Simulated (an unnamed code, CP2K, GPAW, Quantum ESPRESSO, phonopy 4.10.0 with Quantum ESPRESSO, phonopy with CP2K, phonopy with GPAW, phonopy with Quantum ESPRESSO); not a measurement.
**TlBi2 (P6/mmm): modes at Γ in several programs**

Wanted: relaxed cell and Γ modes of TlBi2 (P6/mmm), from more than one program.

Calculated with Quantum ESPRESSO 7.5; DFT LDA, scalar-relativistic, plane waves, PseudoDojo norm-conserving pseudopotentials (first level).

## (1) The starting structure

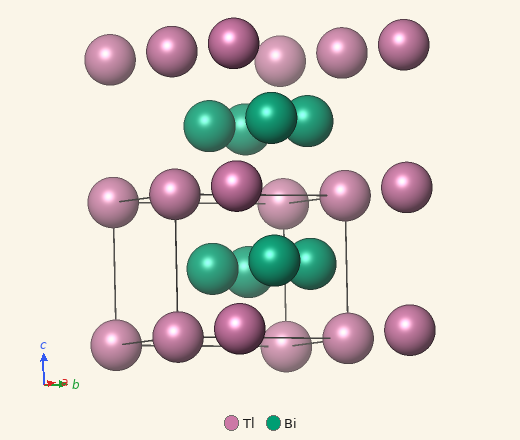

The cell as given, slightly off an axis (thallium pink, bismuth teal). 2×1×2 cells are drawn. Some periodic images of atoms are drawn too.

## (2) A first look

A cheap run with smearing and empty bands tells whether the crystal has a gap, which sets the smearing width and the k meshes later on.

This step: DFT LDA, scalar-relativistic, plane waves, PAW; PAW set soft_1 (unnamed code).

File input.yaml:

```yaml
crystal:
  lattice:
    - [5.7086645, 0.0, 0.0]
    - [-2.85433225, 4.94384848, 0.0]
    - [0.0, 0.0, 3.39375558]
  atoms:
    - { symbol: Tl, position: [0.0, 0.0, 0.0] }
    - { symbol: Bi, position: [0.66666667, 0.33333333, 0.5] }
    - { symbol: Bi, position: [0.33333333, 0.66666667, 0.5] }
kpoints:
  mp_grid: { grid: [6, 6, 6] }
hamiltonian:
  xc: lda
  pseudopotentials: { kind: paw, paw: { folder: soft_1 }, xc_functional: pbe }
scf:
  occupations: { method: gaussian, width: 0.1 }
output:
  forces: true
  stress: true
  eigenvalues: true
```

Run with:

```bash
> dft run input.yaml --threads 4 --pin off --max-ram 9216MiB --backend cpu --events-out ev --progress --plain --runs-dir out
```

Numbers of over 12 decimals in the logs are rounded to 6 here.

The log of the run:

```text
Engine: dft, aarch64-unknown-linux-gnu
Pseudopotentials: kind: paw
Pseudopotential: Tl, paw, valence charge 13, recommended cutoff 420 eV (normal), soft_1/Tl.paw
Pseudopotential: Bi, paw, valence charge 15, recommended cutoff 420 eV (normal), soft_1/Bi.paw
Functional definition: SPW92
  exchange = slater_x
  correlation = pw_c
Crystal: 3 atoms, lattice volume = 95.781 Å³
Basis set: ecut = 420 eV, 1883 PW (Γ)
Bands: 26, of which v1, the nominal top of the filled ones, is band 22 counted from 1 (21 counted from 0)
Symmetry: 24 space group operations
Space group: P6/mmm (ITA 191), of the structure as read, at distance tolerance 4.6e-5 Å
k-points: 28 of 216
Non-local potential: Tl, projectors of the file, l = 0: 2, l = 1: 2, l = 2: 2, l = 3: 1
Non-local potential: Bi, projectors of the file, l = 0: 2, l = 1: 2, l = 2: 2, l = 3: 1
[...]
E_core_change = -0.151083  (= ΣΔE_core)
  E_smearing   = -0.011848  (= −TS)
  E_closure    = 0.000000  (closes the sum)
  Σ components = -35323.846301   (vs F -35323.846301, Δ=0.00e0)
--- Forces (eV/Å), atoms counted from 1 ---
  atom   1  Tl     0.00000000    -0.00000000     0.00000000
  atom   2  Bi     0.00000000    -0.00000000     0.00000000
  atom   3  Bi     0.00000000     0.00000000     0.00000000
  max |Σ_I F_I| component: 1.85e-17 eV/Å
--- Stress (GPa, compression-positive) ---
       -2.815407      -0.000000       0.000000
        0.000000      -2.815407       0.000000
        0.000000       0.000000      -3.510844
  P = ⅓ Tr σ = -3.0472 GPa (-30.472 kbar)
--- Band table (eV; the first three rows and the last of 28) ---
  k-point 0: bands = [... 18 lower, 7.1842, 7.1842, 8.4395, 8.4395, 12.4920, 15.5778, 16.7203, 16.7203]
  k-point 1: bands = [... 18 lower, 7.4659, 7.4659, 8.8758, 8.8758, 10.1104, 13.0627, 15.8683, 16.3237]
  k-point 2: bands = [... 18 lower, 7.9282, 8.1540, 8.1540, 9.9333, 10.1139, 10.1139, 12.1296, 14.3817]
  k-point 27: bands = [... 18 lower, 6.6486, 6.7022, 6.7022, 10.8133, 10.8133, 11.5323, 13.4698, 13.4698]
[key lines of the parts left out:]
SCF converged after 7 iterations
Free energy (F): -35323.846301 eV
Fermi energy:    10.412230 eV
```

Elapsed: 1 s, on 4 threads of Arm Neoverse V2, shared host; peak memory 0.38 GiB.

Worked out from the results:

```yaml
pressure: -3.047 GPa
volume_per_atom: 31.93 Å³
gap_on_the_k_mesh: 0 eV
```

No gap opens on this mesh, so smearing is kept; the start stands at -3.0 GPa.

## (3) The level's own cell, Quantum ESPRESSO LDA

A level has its own equilibrium cell, which is sought here; levels that aren't relaxed below take the first one's cell. Plane waves with PseudoDojo NC potentials: the basis doesn't move with the atoms and converges with the cutoff.

This step: DFT LDA, scalar-relativistic, plane waves, PseudoDojo norm-conserving pseudopotentials (Quantum ESPRESSO 7.5).

File relax.py:

```python
import os
import numpy as np
from ase.io import read, write
from ase.calculators.espresso import Espresso, EspressoProfile
from ase.constraints import FixSymmetry
from ase.optimize import BFGS
from ase.filters import FrechetCellFilter

def calculator(label):
    return Espresso(profile=EspressoProfile(command='mpirun -n 4 pw.x -nk 4', pseudo_dir=os.path.abspath('pseudo')), directory=label,
                    pseudopotentials={'Tl': 'Tl.upf', 'Bi': 'Bi.upf'}, kpts=(9, 9, 12),
                    input_data=dict(ecutwfc=73.0, ecutrho=292.0, occupations='smearing', smearing='fd', degauss=0.00735, conv_thr=1e-10,
                                    mixing_beta=0.7, electron_maxstep=200, tprnfor=True, tstress=True, disk_io='none'))

atoms = read('POSCAR')
atoms.set_constraint(FixSymmetry(atoms, symprec=1e-3))
atoms.calc = calculator('relax')
opt = BFGS(FrechetCellFilter(atoms), trajectory='relax.traj')
if not opt.run(fmax=0.002, steps=80):
    raise RuntimeError('relaxation not converged')
print('cell', atoms.cell.cellpar().round(4), 'volume per atom', round(atoms.get_volume() / len(atoms), 4))
```

File POSCAR:

```
Tl Bi
 1.0000000000000000
     5.7086645000000003    0.0000000000000000    0.0000000000000000
    -2.8543322500000001    4.9438484799999998    0.0000000000000000
     0.0000000000000000    0.0000000000000000    3.3937555800000001
 Tl  Bi 
   1   2
Direct
  0.0000000000000000  0.0000000000000000  0.0000000000000000
  0.6666666700000000  0.3333333300000000  0.5000000000000000
  0.3333333300000000  0.6666666700000000  0.5000000000000000
```

Run with:

```bash
> python relax.py
```

The log of the run:

```text
[clock times left out]
Step          Energy          fmax
BFGS:    0    -6109.438919        0.717462
BFGS:    1    -6109.455184        0.646295
BFGS:    2    -6109.509910        0.117930
BFGS:    3    -6109.510831        0.077324
BFGS:    4    -6109.510964        0.071475
BFGS:    5    -6109.511932        0.003681
BFGS:    6    -6109.511933        0.000109
cell [  5.6021   5.6021   3.2789  90.      90.     120.    ] volume per atom 29.7062
```

The steps of the relaxation:

| step | energy less that of the first step (eV) | volume (Å³) |
| --- | --- | --- |
| 1 | 0.0000 | 95.78 |
| 2 | -0.0163 | 94.92 |
| 3 | -0.0710 | 88.44 |
| 4 | -0.0719 | 89.15 |
| 5 | -0.0720 | 89.14 |
| 6 | -0.0730 | 89.10 |
| 7 | -0.0730 | 89.12 |

| conventional cell, symmetrised | before | after | change |
| --- | --- | --- | --- |
| a (Å) | 5.709 | 5.602 | -1.9 % |
| b (Å) | 5.709 | 5.602 | -1.9 % |
| c (Å) | 3.394 | 3.279 | -3.4 % |
| volume (Å³/atom) | 31.93 | 29.71 | -7.0 % |

Final coordinates:

```
Tl Bi
1.0
     5.60212    0.00000    0.00000
    -2.80106    4.85158    0.00000
     0.00000    0.00000    3.27894
Tl Bi
1 2
Direct
  0.00000 0.00000 0.00000
  0.66667 0.33333 0.50000
  0.33333 0.66667 0.50000
```

Worked out from the results:

- volume per atom: 29.71 Å³

The cutoff is raised for this step, since the stress converges more slowly than the forces and a low one would shrink the cell.

## (4) Forces on displaced atoms, Quantum ESPRESSO LDA (own cell)

At the zone centre all cells move alike, so single atoms of the unit cell are moved, by 0.02 Å along the few directions that symmetry leaves unlike.

File forces.py:

```python
import os
import numpy as np
from ase.io import read, write
from ase.calculators.espresso import Espresso, EspressoProfile
from glob import glob

def calculator(label):
    return Espresso(profile=EspressoProfile(command='mpirun -n 4 pw.x -nk 4', pseudo_dir=os.path.abspath('pseudo')), directory=label,
                    pseudopotentials={'Tl': 'Tl.upf', 'Bi': 'Bi.upf'}, kpts=(9, 9, 12),
                    input_data=dict(ecutwfc=62.0, ecutrho=248.0, occupations='smearing', smearing='fd', degauss=0.00735, conv_thr=1e-10,
                                    mixing_beta=0.7, electron_maxstep=200, tprnfor=True, tstress=False, disk_io='none'))

forces = []
for name in sorted(glob('POSCAR-*')):
    atoms = read(name, format='vasp')
    atoms.calc = calculator(name.replace('POSCAR', 'disp'))
    forces.append(atoms.get_forces())
    print(name, 'energy', round(atoms.get_potential_energy(), 6), 'eV  largest force', round(float(abs(forces[-1]).max()), 5), 'eV/A', flush=True)
np.save('forces.npy', np.array(forces))
```

File POSCAR:

```
Tl Bi
 1.0000000000000000
     5.6021206261746830    0.0000000000000000    0.0000000000000000
    -2.8010603130873410    4.8515787773320627    0.0000000000000000
     0.0000000000000000    0.0000000000000000    3.2789350999999991
 Tl  Bi 
   1   2
Direct
  0.0000000000000000  0.0000000000000000  0.0000000000000000
  0.6666666666666666  0.3333333333333333  0.5000000000000000
  0.3333333333333333  0.6666666666666666  0.5000000000000000
```

File displace.py:

```python
import phonopy
from phonopy.interface.calculator import read_crystal_structure, write_supercells_with_displacements

cell, info = read_crystal_structure('POSCAR', interface_mode='vasp')
ph = phonopy.Phonopy(cell, supercell_matrix=[1, 1, 1], primitive_matrix='P')
ph.generate_displacements(distance=0.02)
write_supercells_with_displacements('vasp', ph.supercell, ph.supercells_with_displacements)
ph.save('phonopy_disp.yaml')
print(len(ph.supercells_with_displacements), 'displaced supercells of', len(ph.supercell), 'atoms')
```

Run with:

```bash
> python displace.py
> python forces.py
```

The log of the run:

```text
POSCAR-001 energy -6109.505778 eV  largest force 0.02825 eV/A
POSCAR-002 energy -6109.505568 eV  largest force 0.05365 eV/A
```

The largest force components lie between 0.028 and 0.054 eV/Å.

## (5) From forces to phonons, Quantum ESPRESSO LDA (own cell)

Forces over shifts give the constants, symmetry fills in the rest, and the drift of the forces is removed so that the acoustic modes vanish at Γ.

File phonons.py:

```python
import numpy as np
import phonopy

ph = phonopy.load('phonopy_disp.yaml', produce_fc=False, is_nac=False)
f = np.load('forces.npy')
ph.forces = f - f.mean(axis=1, keepdims=True)
ph.produce_force_constants()
ph.symmetrize_force_constants()
ph.run_qpoints([[0, 0, 0]])
print('THz', np.round(ph.qpoints.frequencies[0], 3))
ph.set_irreps([0, 0, 0], degeneracy_tolerance=0.05)
ph.show_irreps()
```

Run with:

```bash
> python phonons.py
```

The log of the run:

```text
THz [-0.    -0.     0.     0.823  0.894  1.716  1.716  2.507  2.507]

-------------------------------
  Irreducible representations
-------------------------------
q-point: [0. 0. 0.]
Point group: 6/mmm
Point group at q-point: 6/mmm

Original rotation matrices:

     1         2         3         4         5         6
 --------  --------  --------  --------  --------  --------
  1  0  0  -1  0  0   1 -1  0  -1  1  0   0 -1  0   0  1  0
  0  1  0   0 -1  0   1  0  0  -1  0  0   1 -1  0  -1  1  0
  0  0  1   0  0 -1   0  0  1   0  0 -1   0  0  1   0  0 -1

     7         8         9        10        11        12
 --------  --------  --------  --------  --------  --------
 -1  0  0   1  0  0  -1  1  0   1 -1  0   0  1  0   0 -1  0
  0 -1  0   0  1  0  -1  0  0   1  0  0  -1  1  0   1 -1  0
  0  0  1   0  0 -1   0  0  1   0  0 -1   0  0  1   0  0 -1

    13        14        15        16        17        18
 --------  --------  --------  --------  --------  --------
  0 -1  0   0  1  0  -1  0  0   1  0  0  -1  1  0   1 -1  0
 -1  0  0   1  0  0  -1  1  0   1 -1  0   0  1  0   0 -1  0
  0  0 -1   0  0  1   0  0 -1   0  0  1   0  0 -1   0  0  1

    19        20        21        22        23        24
 --------  --------  --------  --------  --------  --------
  0  1  0   0 -1  0   1  0  0  -1  0  0   1 -1  0  -1  1  0
  1  0  0  -1  0  0   1 -1  0  -1  1  0   0 -1  0   0  1  0
  0  0 -1   0  0  1   0  0 -1   0  0  1   0  0 -1   0  0  1

Transformation matrix:

 1.000 -0.000  0.000
 0.000  1.000  0.000
 0.000  0.000  1.000

Rotation matrices after transformation matrix:

     E         i        C6        S3        C3        S6
 --------  --------  --------  --------  --------  --------
  1  0  0  -1  0  0   1 -1  0  -1  1  0   0 -1  0   0  1  0
  0  1  0   0 -1  0   1  0  0  -1  0  0   1 -1  0  -1  1  0
  0  0  1   0  0 -1   0  0  1   0  0 -1   0  0  1   0  0 -1

    C2        sgh       C3        S6        C6        S3
 --------  --------  --------  --------  --------  --------
 -1  0  0   1  0  0  -1  1  0   1 -1  0   0  1  0   0 -1  0
  0 -1  0   0  1  0  -1  0  0   1  0  0  -1  1  0   1 -1  0
  0  0  1   0  0 -1   0  0  1   0  0 -1   0  0  1   0  0 -1

   C2''       sgv       C2'       sgd      C2''       sgv
 --------  --------  --------  --------  --------  --------
  0 -1  0   0  1  0  -1  0  0   1  0  0  -1  1  0   1 -1  0
 -1  0  0   1  0  0  -1  1  0   1 -1  0   0  1  0   0 -1  0
  0  0 -1   0  0  1   0  0 -1   0  0  1   0  0 -1   0  0  1

    C2'       sgd      C2''       sgv       C2'       sgd
 --------  --------  --------  --------  --------  --------
  0  1  0   0 -1  0   1  0  0  -1  0  0   1 -1  0  -1  1  0
  1  0  0  -1  0  0   1 -1  0  -1  1  0   0 -1  0   0  1  0
  0  0 -1   0  0  1   0  0 -1   0  0  1   0  0 -1   0  0  1

Character table:

  1 (  -0.000): Not found. Try adjusting tolerance value in IRREPS.
    ( 3,   0.0) ( 3, 180.0) ( 2,   0.0) ( 2, 180.0) ( 0,   0.0) ( 0,   0.0)
    ( 1, 180.0) ( 1,   0.0) ( 0,   0.0) ( 0,   0.0) ( 2,   0.0) ( 2, 180.0)
    ( 1, 180.0) ( 1,   0.0) ( 1, 180.0) ( 1,   0.0) ( 1, 180.0) ( 1,   0.0)
    ( 1, 180.0) ( 1,   0.0) ( 1, 180.0) ( 1,   0.0) ( 1, 180.0) ( 1,   0.0)

  4 (   0.823): B1g
    ( 1,   0.0) ( 1,   0.0) ( 1, 180.0) ( 1, 180.0) ( 1,   0.0) ( 1,   0.0)
    ( 1, 180.0) ( 1, 180.0) ( 1,   0.0) ( 1,   0.0) ( 1, 180.0) ( 1, 180.0)
    ( 1, 180.0) ( 1, 180.0) ( 1,   0.0) ( 1,   0.0) ( 1, 180.0) ( 1, 180.0)
    ( 1,   0.0) ( 1,   0.0) ( 1, 180.0) ( 1, 180.0) ( 1,   0.0) ( 1,   0.0)

  5 (   0.894): A2u
    ( 1,   0.0) ( 1, 180.0) ( 1,   0.0) ( 1, 180.0) ( 1,   0.0) ( 1, 180.0)
    ( 1,   0.0) ( 1, 180.0) ( 1,   0.0) ( 1, 180.0) ( 1,   0.0) ( 1, 180.0)
    ( 1, 180.0) ( 1,   0.0) ( 1, 180.0) ( 1,   0.0) ( 1, 180.0) ( 1,   0.0)
    ( 1, 180.0) ( 1,   0.0) ( 1, 180.0) ( 1,   0.0) ( 1, 180.0) ( 1,   0.0)

  6 (   1.716): E1u
    ( 2,   0.0) ( 2, 180.0) ( 1,   0.0) ( 1, 180.0) ( 1, 180.0) ( 1,   0.0)
    ( 2, 180.0) ( 2,   0.0) ( 1, 180.0) ( 1,   0.0) ( 1,   0.0) ( 1, 180.0)
    ( 0,   0.0) ( 0,   0.0) ( 0,   0.0) ( 0,   0.0) ( 0,   0.0) ( 0,   0.0)
    ( 0,   0.0) ( 0,   0.0) ( 0,   0.0) ( 0,   0.0) ( 0,   0.0) ( 0,   0.0)

  8 (   2.507): E2g
    ( 2,   0.0) ( 2,   0.0) ( 1, 180.0) ( 1, 180.0) ( 1, 180.0) ( 1, 180.0)
    ( 2,   0.0) ( 2,   0.0) ( 1, 180.0) ( 1, 180.0) ( 1, 180.0) ( 1, 180.0)
    ( 0,   0.0) ( 0,   0.0) ( 0,   0.0) ( 0,   0.0) ( 0,   0.0) ( 0,   0.0)
    ( 0,   0.0) ( 0,   0.0) ( 0,   0.0) ( 0,   0.0) ( 0,   0.0) ( 0,   0.0)
```

Worked out from the results:

- highest optical zone-centre mode (no LO-TO term): 83.61 cm⁻¹
- lowest optical zone-centre mode: 27.46 cm⁻¹

No LO-TO term; unit eigenvectors of the mass-weighted matrix. The modes at Γ (shares of kinetic energy by element, %):

| mode | frequency (cm⁻¹) | Tl % | Bi % |
| --- | --- | --- | --- |
| 1 | 0.0 | 33 | 67 |
| 2 | 0.0 | 33 | 67 |
| 3 | 0.0 | 33 | 67 |
| 4 | 27.5 | 0 | 100 |
| 5 | 29.8 | 67 | 33 |
| 6 | 57.2 | 67 | 33 |
| 7 | 57.2 | 67 | 33 |
| 8 | 83.6 | 0 | 100 |
| 9 | 83.6 | 0 | 100 |

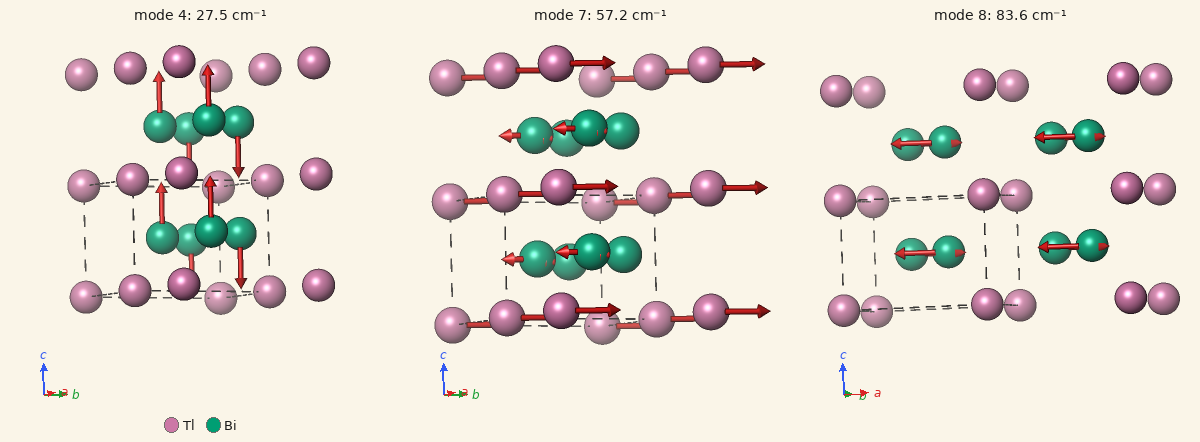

Displacement patterns of modes 4, 7 and 8 at Γ; arrows are exaggerated. 2×1×2 cells are drawn. Some periodic images of atoms are drawn too.

The lowest optical mode at Γ lies at 27 cm⁻¹.

## (6) Forces on displaced atoms, GPAW LDA

Plane waves don't move with the atoms and converge with the cutoff; the PAW setups add fixed atomic parts.

This step: DFT LDA, scalar-relativistic, plane waves, GPAW PAW setups (GPAW 26.7.0).

File forces.py:

```python
import os
import numpy as np
from ase.io import read, write
from gpaw import GPAW, PW, FermiDirac
from glob import glob
from ase.parallel import parprint, world

def calculator(label):
    return GPAW(mode=PW(600), xc='LDA', kpts={'size': (9, 9, 12), 'gamma': True}, occupations=FermiDirac(0.1),
                convergence={'forces': 1e-4, 'density': 1e-7}, maxiter=200, txt=label + '.txt')

forces = []
for name in sorted(glob('POSCAR-*')):
    atoms = read(name, format='vasp')
    atoms.calc = calculator(name.replace('POSCAR', 'disp'))
    forces.append(atoms.get_forces())
    parprint(name, 'energy', round(atoms.get_potential_energy(), 6), 'eV  largest force', round(float(abs(forces[-1]).max()), 5), 'eV/A', flush=True)
if world.rank == 0:
    np.save('forces.npy', np.array(forces))
```

POSCAR is that of step 4.

displace.py is that of step 4.

Run with:

```bash
> python displace.py
> mpirun -n 4 gpaw python forces.py
```

The log of the run:

```text
POSCAR-001 energy -14.107463 eV  largest force 0.02839 eV/A
POSCAR-002 energy -14.107264 eV  largest force 0.05221 eV/A
```

Worked out from the results:

| Property | Result |
| --- | --- |
| net force left over, by displaced cell | 0, 0 eV/Å |

The largest force components lie between 0.028 and 0.052 eV/Å.

[end of part 1 of 2]

[Host names and launcher messages were left out of these logs when they were recorded.]

[Logs are printed without paths, hosts, clocks, repeated set-up lines and the standing remarks that a program may print on its own settings, such as how far it seeks lower states.]

[Hosts, paths, dates, database ids (printed as entryN), source tags and the programs' standing remarks are cut or masked in the printed files.]
